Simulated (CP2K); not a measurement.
**B3LYP/6-31G(d) (spherical functions) run of CH6Ge (methyl germane)**

What is the vertical singlet–triplet gap of CH6Ge (methyl germane) at B3LYP/6-31G* (spherical functions)? 

The results are computed with CP2K 2026.2.

3 further runs of the same task are left out: 3 that didn't finish.

**Experimental background.**

NIST CCCBDB quotes, for the gas: dipole moment 0.64 D.

The runs below are set against these values where they give the same quantity.

### Step 1. The molecule

The species is CH6Ge (8 atoms), meant as a singlet with charge 0. SMILES: `[CH3][GeH3]`. The shape is that of a PBE0-D4/def2-TZVP optimisation.

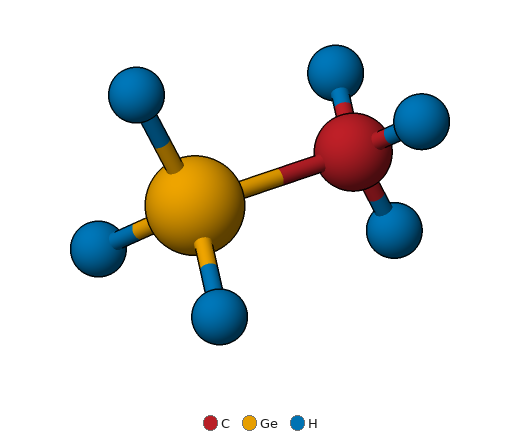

Viewed from a chosen angle; carbon red, germanium amber, hydrogen blue.

### Step 2. The energy at B3LYP/6-31G(d) (spherical functions)

The input, qs.inp:

```
&GLOBAL
    PROJECT_NAME qs
    RUN_TYPE ENERGY
    PRINT_LEVEL MEDIUM
&END
&FORCE_EVAL
    METHOD QS
    &DFT
        BASIS_SET_FILE_NAME ./6_31gs.basis
        POTENTIAL_FILE_NAME POTENTIAL
        CHARGE 0
        MULTIPLICITY 1
        &QS
            METHOD GAPW
            EPS_DEFAULT 1.0E-10
        &END
        &MGRID
            CUTOFF 280
            REL_CUTOFF 50
            NGRIDS 4
        &END
        &POISSON
            PERIODIC NONE
            POISSON_SOLVER MULTIPOLE
        &END
        # SCF settings
        &SCF
            SCF_GUESS ATOMIC
            EPS_SCF 1.0E-07
            MAX_SCF 100
            ADDED_MOS 3
            &DIAGONALIZATION
                ALGORITHM STANDARD
            &END
            &MIXING
                METHOD DIRECT_P_MIXING
                ALPHA 0.4
            &END
        &END
        &XC
            &XC_FUNCTIONAL
                &HYB_GGA_XC_B3LYP
                &END
            &END
            &HF
                FRACTION 0.2
                &SCREENING
                    EPS_SCHWARZ 1.0E-10
                    SCREEN_ON_INITIAL_P F
                &END
                &INTERACTION_POTENTIAL
                    POTENTIAL_TYPE COULOMB
                &END
                &MEMORY
                    MAX_MEMORY 1050
                &END
            &END
        &END
        &PRINT
            &MOMENTS
                PERIODIC F
                REFERENCE COM
                MAX_MOMENT 1
            &END
            &MO ON
                ENERGIES T
                OCCUPATION_NUMBERS T
                NDIGITS 6
                &EACH
                    QS_SCF 0
                &END
                ADD_LAST NUMERIC
            &END
            &LOWDIN ON
            &END
            &HIRSHFELD OFF
            &END
        &END
    &END
    # atoms, cell and kinds
    &SUBSYS
        &CELL
            ABC [angstrom] 10.2 9.5 10.4
            PERIODIC NONE
        &END
        &COORD
            C     -0.310900     0.190300    -0.971400
            Ge     0.296900    -0.181900     0.846700
            H     -1.380100     0.404200    -0.976500
            H      0.218800     1.052200    -1.378400
            H     -0.124600    -0.669400    -1.616000
            H      0.030700     1.028200     1.760100
            H      1.807100    -0.479600     0.857700
            H     -0.445700    -1.401200     1.422100
        &END
        &TOPOLOGY
            &CENTER_COORDINATES
            &END
        &END
        &KIND C
            BASIS_SET 6-31Gs
            POTENTIAL ALL
            LEBEDEV_GRID 194
            RADIAL_GRID 100
        &END
        &KIND Ge
            BASIS_SET 6-31Gs
            POTENTIAL ALL
            LEBEDEV_GRID 194
            RADIAL_GRID 100
        &END
        &KIND H
            BASIS_SET 6-31Gs
            POTENTIAL ALL
            LEBEDEV_GRID 194
            RADIAL_GRID 100
        &END
    &END
&END
```

Launch:

```bash
$ OMP_NUM_THREADS=1 cp2k.psmp -i qs.inp > qs.out 2>&1
```

Output (excerpt; [...] marks lines left out):

```text
CP2K| version string:                                       CP2K version 2026.2
[...]
 GLOBAL| Method name                                                        CP2K
[...]
 GLOBAL| Run type                                                         ENERGY
[...]
 DFT| Spin restricted Kohn-Sham (RKS) calculation                            RKS
 DFT| Multiplicity                                                             1
[...]
 DFT| Charge                                                                   0
[...]
 FUNCTIONAL| HYB_GGA_XC_B3LYP:
[...]
 QS| Method:                                                                GAPW
[...]
 QS| Density cutoff [a.u.]:                                                140.0
[...]
 QS| Relative density cutoff [a.u.]:                                        25.0
[...]
                             - Atoms:                                          8
[...]
                             - Spherical basis functions:                     58
[...]
 Number of electrons:                                                         44
[...]
     1 P_Mix/Diag. 0.40E+00    4.4     0.65564292     -2118.6413250827 -2.12E+03
[...]
    13 DIIS/Diag.  0.84E-07    1.2     0.00000005     -2118.4704678698 -4.55E-13
  *** SCF run converged in    13 steps ***
[...]
  Overlap energy of the core charge distribution:               0.00001756866362
  Self energy of the core charge distribution:               -572.51089921754760
  Core Hamiltonian energy:                                  -1707.98566154130162
  Hartree energy:                                             137.82849750208106
  Exchange-correlation energy:                                -14.59383345439871
  Hartree-Fock Exchange energy:                               -16.93059272474957
[...]
                     Mulliken Population Analysis
 #  Atom  Element  Kind  Atomic population                           Net charge
       1     C        1          6.547413                             -0.547413
       2     Ge       2         32.019505                             -0.019505
       3     H        3          0.831781                              0.168219
       4     H        3          0.831645                              0.168355
       5     H        3          0.831739                              0.168261
       6     H        3          0.979605                              0.020395
       7     H        3          0.979043                              0.020957
       8     H        3          0.979268                              0.020732
 # Total charge                             44.000000                  0.000000
[...]
  Dipole moment [Debye]
    X= -0.2395521E+00 Y=  0.1484025E+00 Z= -0.7329331E+00  Total=      0.7852385
 ENERGY| Total FORCE_EVAL ( QS ) energy [hartree]          -2118.470467869786717
[...]
```

Run time: 20 s. Hardware: 1 thread of Arm Neoverse V2, shared host; peak memory 0.58 GiB.

### Step 3. The triplet

The input, qs.inp:

```
&GLOBAL
  PROJECT_NAME qs
  RUN_TYPE ENERGY
  PRINT_LEVEL MEDIUM
&END GLOBAL
&FORCE_EVAL
  METHOD Quickstep
  &DFT
    BASIS_SET_FILE_NAME ./6_31gs.basis
    POTENTIAL_FILE_NAME POTENTIAL
    CHARGE 0
    MULTIPLICITY 3
    UNRESTRICTED_KOHN_SHAM T
    &QS
      METHOD GAPW
      EPS_DEFAULT 1.0E-10
    &END QS
    ! real-space grids
    &MGRID
      CUTOFF 280
      REL_CUTOFF 50
      NGRIDS 4
    &END MGRID
    ! no periodic images
    &POISSON
      PERIODIC NONE
      POISSON_SOLVER MULTIPOLE
    &END POISSON
    ! SCF settings
    &SCF
      SCF_GUESS ATOMIC
      EPS_SCF 1.0E-06
      MAX_SCF 40
      &OT ON
        MINIMIZER DIIS
        PRECONDITIONER FULL_ALL
      &END OT
      &OUTER_SCF
        EPS_SCF 1.0E-06
        MAX_SCF 10
      &END OUTER_SCF
    &END SCF
    &XC
      &XC_FUNCTIONAL
        &HYB_GGA_XC_B3LYP
        &END HYB_GGA_XC_B3LYP
      &END XC_FUNCTIONAL
      &HF
        FRACTION 0.2
        &SCREENING
          EPS_SCHWARZ 1.0E-10
          SCREEN_ON_INITIAL_P F
        &END SCREENING
        &INTERACTION_POTENTIAL
          POTENTIAL_TYPE COULOMB
        &END INTERACTION_POTENTIAL
        &MEMORY
          MAX_MEMORY 1050
        &END MEMORY
      &END HF
    &END XC
    &PRINT
      &MOMENTS
        PERIODIC F
        REFERENCE COM
        MAX_MOMENT 1
      &END MOMENTS
      &MO_CUBES
        NLUMO 5
        NHOMO -1
        WRITE_CUBE F
      &END MO_CUBES
      &LOWDIN ON
      &END LOWDIN
      &HIRSHFELD OFF
      &END HIRSHFELD
      &MO_MOLDEN ON
        NDIGITS 8
        NLUMO 5
      &END MO_MOLDEN
    &END PRINT
  &END DFT
  &SUBSYS
    ! box in angstrom
    &CELL
      ABC [angstrom] 10.2 9.5 10.4
      PERIODIC NONE
    &END CELL
    &COORD
      C     -0.310900     0.190300    -0.971400
      Ge     0.296900    -0.181900     0.846700
      H     -1.380100     0.404200    -0.976500
      H      0.218800     1.052200    -1.378400
      H     -0.124600    -0.669400    -1.616000
      H      0.030700     1.028200     1.760100
      H      1.807100    -0.479600     0.857700
      H     -0.445700    -1.401200     1.422100
    &END COORD
    &TOPOLOGY
      &CENTER_COORDINATES
      &END CENTER_COORDINATES
    &END TOPOLOGY
    &KIND C
      BASIS_SET 6-31Gs
      POTENTIAL ALL
      LEBEDEV_GRID 194
      RADIAL_GRID 100
    &END KIND
    &KIND Ge
      BASIS_SET 6-31Gs
      POTENTIAL ALL
      LEBEDEV_GRID 194
      RADIAL_GRID 100
    &END KIND
    &KIND H
      BASIS_SET 6-31Gs
      POTENTIAL ALL
      LEBEDEV_GRID 194
      RADIAL_GRID 100
    &END KIND
  &END SUBSYS
&END FORCE_EVAL
```

Launch:

```bash
$ OMP_NUM_THREADS=1 cp2k.psmp -i qs.inp -o qs.out
```

Output (excerpt; [...] marks lines left out):

```text
CP2K| version string:                                       CP2K version 2026.2
[...]
 GLOBAL| Method name                                                        CP2K
[...]
 GLOBAL| Run type                                                         ENERGY
[...]
 DFT| Spin unrestricted (spin-polarized) Kohn-Sham calculation               UKS
 DFT| Multiplicity                                                             3
[...]
 DFT| Charge                                                                   0
[...]
 FUNCTIONAL| HYB_GGA_XC_B3LYP:
[...]
 QS| Method:                                                                GAPW
[...]
 QS| Density cutoff [a.u.]:                                                140.0
[...]
 QS| Relative density cutoff [a.u.]:                                        25.0
[...]
                             - Atoms:                                          8
[...]
                             - Spherical basis functions:                     58
[...]
 Number of electrons:                                                         23
[...]
     1 OT DIIS     0.15E+00    5.4     0.23792143     -2078.0683798099 -2.08E+03
[...]
    31 OT DIIS     0.15E+00    2.2     0.00000095     -2118.1798735885 -5.24E-10
  *** SCF run converged in    31 steps ***
[...]
  Overlap energy of the core charge distribution:               0.00001756866362
  Self energy of the core charge distribution:               -572.51089921754760
  Core Hamiltonian energy:                                  -1707.92025710387907
  Hartree energy:                                             137.93437241507863
  Exchange-correlation energy:                                -14.52833752400237
  Hartree-Fock Exchange energy:                               -16.91187277218479
[...]
 WARNING : did not converge in ot_eigensolver
 number of iterations          299  exceeded maximum
 current gradient / target gradient   4.3631232198522179E-005  /    1.0000000000000001E-005
[...]
  Dipole moment [Debye]
    X= -0.9422381E+00 Y=  0.5812671E+00 Z= -0.2868147E+01  Total=      3.0744030
[...]
 WARNING : did not converge in ot_eigensolver
 number of iterations          299  exceeded maximum
 current gradient / target gradient   4.3635244202272083E-005  /    1.0000000000000001E-005
[...]
 HOMO - LUMO gap [eV] :    1.930593
 ENERGY| Total FORCE_EVAL ( QS ) energy [hartree]          -2118.179873588528153
[...]
```

It took 2.7 min on 1 thread of Arm Neoverse V2, shared host; peak memory 0.7 GiB.

### Step 4. What came out

Level: B3LYP/6-31G* (spherical functions).

```
                                        quantity           value
                           singlet: total energy  -2118.47047 Eh
                          singlet: dipole moment          0.79 D
                            singlet: HOMO energy        -8.53 eV
                            singlet: LUMO energy         1.04 eV
                          singlet: HOMO–LUMO gap         9.58 eV
                           triplet: total energy  -2118.17987 Eh
                          triplet: dipole moment          3.07 D
     triplet: HOMO energy (highest over α and β)        -1.24 eV
                                   triplet: ⟨S²⟩           2.002
vertical energy of the triplet above the singlet        7.907 eV
```

What this shows: At this shape the triplet lies 7.91 eV (763 kJ/mol) above the singlet. At B3LYP/6-31G*: Experiment gives 0.64 D for the dipole moment (NIST CCCBDB), so the computed value is 0.15 D (23 %) too high.
